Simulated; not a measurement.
# Single-point calculation of GaNi

GaNi (Pm-3m, 2 atoms in the cell), computed with DFT, r2SCAN, PAW with the program's default frozen-core files, scalar-relativistic, spin-polarised.

The structure derives from an entry of the Crystallography Open Database. Its volume is 0.86 times that of the source entry. It belongs to a series of runs on one base structure; here: volume scaled by 0.86, start moments a quarter as large, PAW files. Figures and captions count atoms from 1; the log counts them from 0 in places.

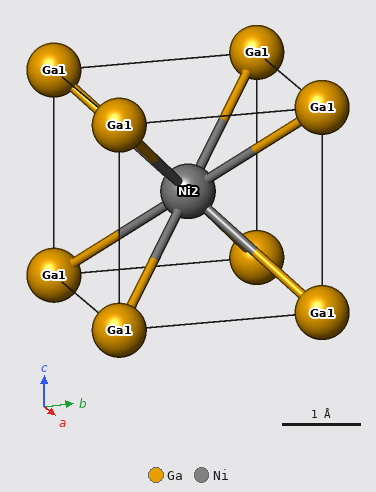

Figure 1. The structure (ball-and-stick view of the cell of the calculation, seen slightly off an axis; atoms are numbered from 1 in the order of the input). Near neighbours in the crystal (not all of them lie inside the picture): Ga has 8 Ni at 2.38 Å; Ni has 8 Ga at 2.38 Å.

**Input**
```yaml
crystal:
  lattice:
    - [2.7444952102, 0.0, 0.0]
    - [0.0, 2.7444952102, 0.0]
    - [0.0, 0.0, 2.7444952102]
  atoms:
    - { symbol: Ga, position: [0.0, 0.0, 0.0] }
    - { symbol: Ni, position: [0.5, 0.5, 0.5], spin: 0.375 }
magnetization:
  spin_polarized: true
kpoints:
  mp_grid: { grid: [11, 11, 11] }
scf:
  occupations: { method: fermi_dirac, width: 0.05 }
  lower_state_search: "off"
hamiltonian:
  xc: r2scan
  pseudopotentials: { kind: paw }
output:
  forces: true
  stress: true
  eigenvalues: true
```

Launched with:
```bash
dft run input.yaml --threads 1 --pin off --max-ram 3072MiB --backend cpu --events-out ev --progress --plain --runs-dir out
```

**Log**
```
Engine: dft, aarch64-unknown-linux-gnu
Pseudopotentials: kind: paw
Pseudopotential: Ga, paw, valence charge 13, recommended cutoff 500 eV (meta_gga), Ga.paw
Pseudopotential: Ni, paw, valence charge 18, recommended cutoff 500 eV (meta_gga), Ni.paw
Functional definition: r2SCAN
  parameter k0 = 0.174
  parameter k1 = 0.065
  parameter a1 = 4.9479
  exchange = r2scan_x(k0 = k0, k1 = k1, a1 = a1)
  correlation = r2scan_c
Crystal: 2 atoms, lattice volume = 20.672 Å³
Basis set: ecut = 500 eV, 515 PW (Γ), exchange–correlation on 96×96×96 points (64 copies of the dense FFT grid, shifted against one another)
Bands: 20, of which v1, the nominal top of the filled ones, is band 16 counted from 1 (15 counted from 0)
Symmetry: 48 space group operations
Space group: Pm-3m (ITA 221), of the structure as read, at distance tolerance 2.7e-5 Å
Magnetic group: BNS 221.92 (UNI 1594), of the structure as read, at distance tolerance 2.7e-5 Å
k-points: 56 of 1331
Non-local potential: Ga, projectors of the file, l = 0: 2, l = 1: 2, l = 2: 3, l = 3: 1
Non-local potential: Ni, projectors of the file, l = 0: 3, l = 1: 2, l = 2: 3, l = 3: 1
PAW form: soft (Blöchl's): semilocal exchange-correlation on the pseudo side does not see the compensation charge
PAW frozen core: Ga, regenerated for the run's functional (the file was generated under x = pbe(κ = 0.804, μ = 0.2195149727645171), c = pbe(β = 0.06672455060314922))
PAW frozen core: Ni, regenerated for the run's functional (the file was generated under x = pbe(κ = 0.804, μ = 0.2195149727645171), c = pbe(β = 0.06672455060314922))
PAW one-centre angular grid: Ga, 590 points (default); XC on 160 Gauss nodes
PAW one-centre angular grid: Ni, 590 points (default); XC on 160 Gauss nodes
Initial density: superposition of atomic densities (chi_scale 0.1, normalization cell)
Starting moments: Σ|m| = 0.375 μB on 1 of 2 sites
Initial wavefunctions: pseudopotential atomic-orbital guess
Functional: x = r2scan, c = r2scan; τ floored in thin density (d = 2e-4 eV/Å³)
SCF iter   1: F=-9632.836855 eV  HF=-9636.559058 eV  |F-HF|=3.72e0  |Δ(HF+E_count)|=         —  Δρ=1.09e-1 (↑5.68e-2 ↓1.09e-1)  dr2=4.64e0  dr2_τ=2.35e-2  dr2_m=1.53e-1  M=0.052 μB ∫|m|=0.095 μB  β_m=0.30  ethr=3.10e-3  ⟨swp⟩=5.0  Hψ=10234  notcnv=0
preconditioner: auto → none  [metal: Δε(μ)=0.048 eV  Ē_g=16.682 eV  σ=0.050 eV  W_gap=0.23  n_scr=6 (ndim 8)  ℏωp=39.2 eV  f_vac=0.000  D(μ)=0.42/eV (n_scr^D=0)  sad-step TF]
SCF iter   2: F=-9635.789120 eV  HF=-9636.142883 eV  |F-HF|=3.54e-1  |Δ(HF+E_count)|=   4.16e-1  Δρ=3.61e-2 (↑2.27e-2 ↓3.61e-2)  dr2=5.58e-1  dr2_τ=3.50e-3  dr2_m=7.84e-2  M=0.048 μB ∫|m|=0.093 μB  β_m=0.30  ethr=3.10e-3  ⟨swp⟩=3.2  Hψ=5249  notcnv=0  defer=38  κ⁻¹=1.0e0(r=1)
SCF iter   3: F=-9635.913600 eV  HF=-9636.007537 eV  |F-HF|=9.39e-2  |Δ(HF+E_count)|=   1.35e-1  Δρ=2.49e-2 (↑1.62e-2 ↓2.49e-2)  dr2=1.81e-1  dr2_τ=2.87e-4  dr2_m=4.64e-2  M=0.040 μB ∫|m|=0.080 μB  β_m=0.30  ethr=1.80e-3  ⟨swp⟩=2.0  Hψ=3630  notcnv=0  defer=37  κ⁻¹=2.5e-2(r=2)
SCF iter   4: F=-9635.977298 eV  HF=-9635.961717 eV  |F-HF|=1.56e-2  |Δ(HF+E_count)|=   4.58e-2  Δρ=1.60e-2 (↑1.60e-2 ↓9.79e-3)  dr2=7.25e-3  dr2_τ=1.51e-4  dr2_m=2.75e-2  M=0.033 μB ∫|m|=0.070 μB  β_m=0.30  ethr=5.83e-4  ⟨swp⟩=3.6  Hψ=4699  notcnv=0  defer=37  κ⁻¹=8.6e-4(r=3)
SCF iter   5: F=-9635.983520 eV  HF=-9635.977670 eV  |F-HF|=5.85e-3  |Δ(HF+E_count)|=   1.60e-2  Δρ=1.12e-2 (↑1.12e-2 ↓8.28e-3)  dr2=2.34e-3  dr2_τ=9.05e-5  dr2_m=1.74e-2  M=0.027 μB ∫|m|=0.059 μB  β_m=0.30  ethr=2.34e-5  ⟨swp⟩=2.4  Hψ=5589  notcnv=0  defer=36  κ⁻¹=7.5e-6(r=4)
SCF iter   6: F=-9635.982353 eV  HF=-9635.982767 eV  |F-HF|=4.14e-4  |Δ(HF+E_count)|=   5.10e-3  Δρ=9.57e-3 (↑9.57e-3 ↓5.79e-3)  dr2=2.49e-3  dr2_τ=4.73e-5  dr2_m=1.11e-2  M=0.022 μB ∫|m|=0.050 μB  β_m=0.30  ethr=7.56e-6  ⟨swp⟩=2.0  Hψ=4859  notcnv=0  defer=36  κ⁻¹=5.0e-7(r=5)
SCF iter   7: F=-9635.973039 eV  HF=-9635.985360 eV  |F-HF|=1.23e-2  |Δ(HF+E_count)|=   2.59e-3  Δρ=1.19e-2 (↑1.39e-3 ↓1.19e-2)  dr2=1.74e-2  dr2_τ=4.44e-5  dr2_m=7.39e-3  M=0.018 μB ∫|m|=0.041 μB  β_m=0.40  ethr=7.56e-6  ⟨swp⟩=2.0  Hψ=4760  notcnv=0  defer=36
Mixer restart at iter 7: flushing history
spin-set hold released at iteration 7 (site moments contracting): the magnetisation degrees of freedom join the quasi-Newton model from the next iteration; the mixer history was flushed
SCF iter   8: F=-9635.975899 eV  HF=-9635.985522 eV  |F-HF|=9.62e-3  |Δ(HF+E_count)|=   1.62e-4  Δρ=8.22e-3 (↑8.22e-3 ↓9.48e-4)  dr2=8.38e-3  dr2_τ=3.31e-5  dr2_m=3.58e-3  M=0.015 μB ∫|m|=0.036 μB  β_m=0.41  ethr=7.56e-6  ⟨swp⟩=2.4  Hψ=5003  notcnv=0  defer=35  κ⁻¹=1.0e0(r=1)
SCF iter   9: F=-9635.984610 eV  HF=-9635.984229 eV  |F-HF|=3.81e-4  |Δ(HF+E_count)|=   1.29e-3  Δρ=4.82e-3 (↑2.36e-3 ↓4.82e-3)  dr2=8.13e-4  dr2_τ=1.04e-5  dr2_m=2.43e-3  M=0.013 μB ∫|m|=0.032 μB  β_m=0.30  ethr=7.56e-6  ⟨swp⟩=2.1  Hψ=4942  notcnv=0  defer=34  κ⁻¹=7.5e-3(r=2)
SCF iter  10: F=-9635.985194 eV  HF=-9635.984770 eV  |F-HF|=4.24e-4  |Δ(HF+E_count)|=   5.41e-4  Δρ=5.01e-4 (↑4.03e-4 ↓5.01e-4)  dr2=6.85e-6  dr2_τ=1.38e-7  dr2_m=3.51e-5  M=0.006 μB ∫|m|=0.015 μB  β_m=0.30  ethr=2.62e-6  ⟨swp⟩=1.8  Hψ=4304  notcnv=0  defer=34  κ⁻¹=1.6e-4(r=3)
SCF iter  11: F=-9635.985249 eV  HF=-9635.985043 eV  |F-HF|=2.05e-4  |Δ(HF+E_count)|=   2.74e-4  Δρ=2.48e-4 (↑2.39e-4 ↓2.48e-4)  dr2=1.74e-6  dr2_τ=4.21e-8  dr2_m=1.08e-5  M=0.004 μB ∫|m|=0.010 μB  β_m=0.30  ethr=2.21e-8  ⟨swp⟩=2.3  Hψ=4046  notcnv=0  defer=34  κ⁻¹=1.0e-5(r=4)
SCF iter  12: F=-9635.985281 eV  HF=-9635.985246 eV  |F-HF|=3.48e-5  |Δ(HF+E_count)|=   2.03e-4  Δρ=1.83e-4 (↑1.83e-4 ↓1.05e-4)  dr2=2.22e-6  dr2_τ=2.54e-8  dr2_m=3.49e-6  M=0.001 μB ∫|m|=0.005 μB  β_m=0.33  ethr=5.62e-9  ⟨swp⟩=3.0  Hψ=5165  notcnv=0  defer=34  κ⁻¹=5.1e-6(r=5)
SCF iter  13: F=-9635.985288 eV  HF=-9635.985285 eV  |F-HF|=3.39e-6  |Δ(HF+E_count)|=   3.91e-5  Δρ=1.18e-4 (↑1.18e-4 ↓1.05e-4)  dr2=4.50e-6  dr2_τ=1.22e-8  dr2_m=4.45e-7  M=-0.000 μB ∫|m|=0.001 μB  β_m=1.20  ethr=5.62e-9  ⟨swp⟩=2.7  Hψ=4061  notcnv=0  defer=34  κ⁻¹=7.7e-7(r=6)
SCF iter  14: F=-9635.985290 eV  HF=-9635.985290 eV  |F-HF|=1.78e-7  |Δ(HF+E_count)|=   4.94e-6  Δρ=1.53e-5 (↑1.53e-5 ↓3.01e-6)  dr2=2.19e-8  dr2_τ=2.05e-10  dr2_m=1.28e-8  M=0.000 μB ∫|m|=0.000 μB  β_m=1.20  ethr=3.23e-10  ⟨swp⟩=6.1  Hψ=13068  notcnv=0  κ⁻¹=1.0e-7(r=7)
SCF iter  15: F=-9635.985290 eV  HF=-9635.985290 eV  |F-HF|=3.99e-7  |Δ(HF+E_count)|=   2.39e-7  Δρ=9.84e-6 (↑5.45e-6 ↓9.84e-6)  dr2=2.39e-9  dr2_τ=2.44e-11  dr2_m=1.06e-8  M=0.000 μB ∫|m|=0.000 μB  β_m=1.20  ethr=7.06e-11  ⟨swp⟩=4.2  Hψ=7758  notcnv=0  κ⁻¹=1.6e-8(r=8)
SCF iter  16: F=-9635.985290 eV  HF=-9635.985290 eV  |F-HF|=2.27e-7  |Δ(HF+E_count)|=   2.07e-7  Δρ=7.36e-6 (↑3.78e-6 ↓7.36e-6)  dr2=1.46e-9  dr2_τ=1.43e-11  dr2_m=5.65e-9  M=0.000 μB ∫|m|=0.000 μB  β_m=1.20  ethr=7.72e-12  ⟨swp⟩=3.9  Hψ=6947  notcnv=0  κ⁻¹=3.3e-9(r=8)
iter 17 did not close the SCF: its close was put off for a magnetic moment that had not settled (scf_convergence_deferred on its scf_iter line)
SCF iter  17: F=-9635.985290 eV  HF=-9635.985290 eV  |F-HF|=3.38e-8  |Δ(HF+E_count)|=   2.30e-7  Δρ=2.42e-6 (↑1.69e-6 ↓2.42e-6)  dr2=7.13e-11  dr2_τ=2.07e-12  dr2_m=7.81e-10  M=0.000 μB ∫|m|=0.000 μB  β_m=1.20  ethr=4.71e-12  ⟨swp⟩=4.6  Hψ=8693  notcnv=0  κ⁻¹=5.7e-9(r=8)
iter 18 did not close the SCF: its close was put off for a magnetic moment that had not settled (scf_convergence_deferred on its scf_iter line)
SCF iter  18: F=-9635.985290 eV  HF=-9635.985290 eV  |F-HF|=5.38e-9  |Δ(HF+E_count)|=   3.38e-8  Δρ=7.59e-7 (↑7.59e-7 ↓7.29e-7)  dr2=1.18e-11  dr2_τ=3.04e-13  dr2_m=1.01e-10  M=0.000 μB ∫|m|=0.000 μB  β_m=1.20  ethr=1.00e-12  ⟨swp⟩=1.4  Hψ=8303  notcnv=0  κ⁻¹=1.6e-7(r=8)
SCF iter  19: F=-9635.985290 eV  HF=-9635.985290 eV  |F-HF|=9.09e-11  |Δ(HF+E_count)|=   6.29e-9  Δρ=8.93e-8 (↑8.93e-8 ↓4.10e-8)  dr2=7.17e-13  dr2_τ=8.08e-15  dr2_m=6.16e-13  M=0.000 μB ∫|m|=0.000 μB  ethr=1.00e-12  ⟨swp⟩=1.7  Hψ=6960  notcnv=0
WARN: the starting moments were not kept: the SCF closed with an absolute magnetisation of 4.2e-6 μB, where they sum to 0.375 μB in size (1 site). That is at most 0.1 of that sum. Measured as dr2_m measures the in/out step, that magnetisation stands 3.2e-11 eV from none, at or under the dr2_threshold of 1.0e-7 eV: it is no larger than a step whose dr2_m would equal this threshold. The system may hold no moment; this SCF shows only that its start led to no more than that. To try another start: raise the starting moments (crystal.atoms[].spin, magnetization.per_species, magnetization.initial_magnetization, or on a non-collinear deck that types none of these the spinor_matrix: blocks that start its atoms; where the total moment is fixed, keep their sum and leave initial_magnetization as it is; typed ones take the place of any that the run laid by itself, positive ones on a crystal's lanthanoids without a Hubbard term where scf.initial_density.shell_occupations: [] is typed) or, if the notice of its spin-set hold's release reads "site moments contracting" or "site moments show no strong build", lengthen the hold (scf.mixing.spin_hold: { on: { confirm: 4 } }). Each may lead to a state that holds a moment. A second SCF, from the converged charge density, with the starting moments and any scf.initial_density.shell_occupations laid on it anew, would have followed, and was not run: the deck does not ask for one (magnetization.retry_lost_moments is false, the default). To let it run, set magnetization.retry_lost_moments: true and run the deck again, where that key's refused combinations let it; where memory then withholds it, that run's warning says so.
SCF 1 converged in 19 iterations: F = -9635.985290 eV  dr2 = 7.17e-13
  greatest PAW one-centre occupation: 1.002 electrons in one spin orbital (limit 2), on the Ni atom at site 1 (counted from 0), in its partial waves of l = 1
```

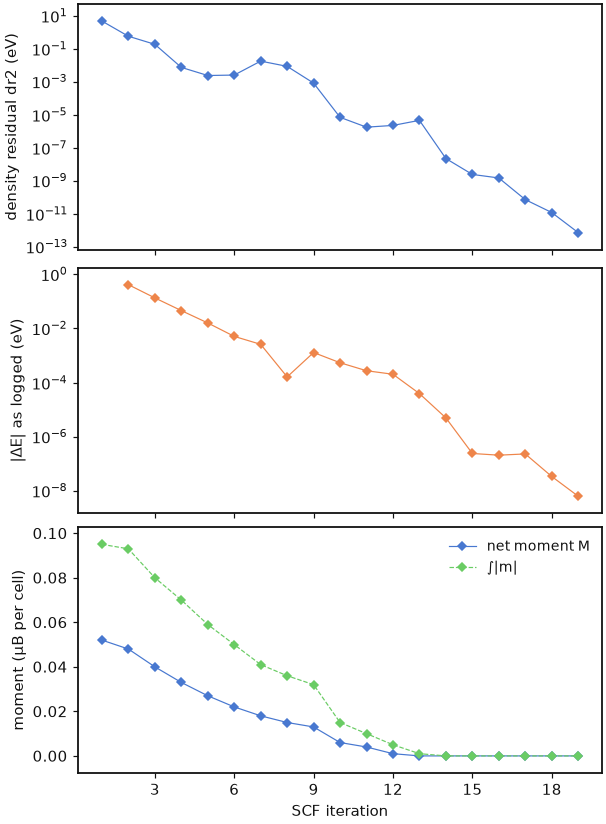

Figure 2. Convergence of the self-consistent field: density residual dr2, size of the energy change and magnetic moment against the SCF iteration. The residual falls unevenly and jumps up by a factor of two or more 2 times on the way down. The net moment stays at 0.0 μB per cell, and ∫|m| falls to zero.

```
this state was not tested for a lower state beside it, because the mixer in use, unlike msr1, does not test its closes by its own steps (another_mixer; see scf.mixing.algorithm and scf.lower_state_search)
SCF converged after 19 iterations
Magnetization: 0.0000 μB (15.5000 up, 15.5000 down)
Absolute magnetization: 0.0000 μB (∫|ρ↑−ρ↓|, with the PAW one-centre terms)
Spin contamination: 0.0000 ħ² per cell (⟨S²⟩ above its minimum at these occupations)
Per-site moments (μB) at R_I (Å): [(1.4353412579346356e-7, 0.9804310611966393), (3.033230721873587e-6, 0.9804310611966393)]
Free energy (F): -9635.985290 eV
Harris-Foulkes:  -9635.985290 eV  (|F-HF|=9.09e-11)
Internal energy: -9635.981521 eV  (E = F + TS)
E sigma→0 (E₀):  -9635.983406 eV
Entropy (-TS):   -0.003769 eV (-1.884 meV/atom)
Fermi energy:    19.874958 eV
--- Per-component energies (eV) ---
  E_band       = -204.876693
  E_kinetic    = 408.774147
  E_local      = -4807.467291  (includes V_loc(G=0)·N_el)
  E_nonlocal   = 1073.198769
  E_hartree    = 2143.078795
  E_xc         = -145.139911
  E_vxc        = -182.793658  (∫ρ·V_xc dr)
  E_paw        = -3653.371245  (= ΣΔE_a)
  E_vpaw       = -995.148171  (= ΣTr[D̂ρ^β])
  E_aug_tail   = 0.000155  (compensation charges beyond the density's cutoff)
  E_vtau       = 12.401737  (kinetic-family band-sum trace: ∫τ·v_τ [+ j·A + Jᵃ·Aᵃ] dr)
  E_ewald      = -4654.101801
  E_core_change = -0.953138  (= ΣΔE_core)
  E_smearing   = -0.003769  (= −TS)
  E_closure    = 0.000000  (closes the sum)
  Σ components = -9635.985290   (vs F -9635.985290, Δ=0.00e0)
--- Forces (eV/Å), atoms counted from 1 ---
  atom   1  Ga    -0.00000000    -0.00000000    -0.00000000
  atom   2  Ni     0.00000000    -0.00000000    -0.00000000
  max |Σ_I F_I| component: 3.48e-29 eV/Å
--- Stress (GPa, compression-positive) ---
       35.143315       0.000000       0.000000
        0.000000      35.143315      -0.000000
        0.000000       0.000000      35.143315
  P = ⅓ Tr σ = 35.1433 GPa (351.433 kbar)
--- Band table (eV; the first three rows and the last of 112) ---
  k-point 0 ↑: bands = ["-87.3143", "-46.2530", "-46.2530", "-46.2530", "3.6597", "3.6597", "4.1954", "4.1954", "4.1954", "5.6802", "16.1645", "16.1645", "18.1441", "18.1441", "18.1441", "25.6430", "25.6430", "25.6430", "31.5889", "31.5889"]
  k-point 1 ↑: bands = ["-87.3141", "-46.2566", "-46.2527", "-46.2527", "3.6673", "3.6903", "4.1837", "4.1837", "4.1983", "5.8616", "16.1390", "16.1799", "18.0346", "18.0346", "18.1432", "24.2973", "25.9544", "25.9544", "31.6286", "32.5836"]
  k-point 2 ↑: bands = ["-87.3134", "-46.2665", "-46.2520", "-46.2520", "3.6878", "3.7681", "4.1525", "4.1525", "4.2061", "6.4093", "15.9610", "16.2216", "17.7659", "17.7659", "18.1408", "22.0089", "26.8285", "26.8285", "31.7477", "33.5599"]
  k-point 55 ↓: bands = ["-87.3049", "-46.2889", "-46.2888", "-46.2888", "3.7947", "3.8021", "3.8021", "4.4079", "4.4079", "14.2761", "14.5549", "14.5549", "18.6437", "18.6437", "21.6642", "22.4834", "23.2458", "23.2458", "25.3853", "25.3853"]
```

**Results in brief**

| quantity | value |
| --- | --- |
| outcome | converged |
| space group (tolerance 0.01 Å) | Pm-3m (221) |
| electrons treated | 31 |
| free energy | −9635.9853 eV |
| Fermi energy | 19.875 eV |
| net moment of the cell | 0.00 μB |
| integrated absolute moment | 0.00 μB |
| pressure | 35.14 GPa |
| largest force (length of the vector) | under 0.001 eV/Å |
| hardware | 1 thread of Arm Neoverse V2, 24 GiB of memory available, shared host |
| wall time | 16 s |
| peak memory | 0.39 GiB |

**Notes**

The program warns: some starting moments were not kept; the state was not tested for a lower one. The cell is under a pressure of 35 GPa at this level, so it is not at its equilibrium volume.
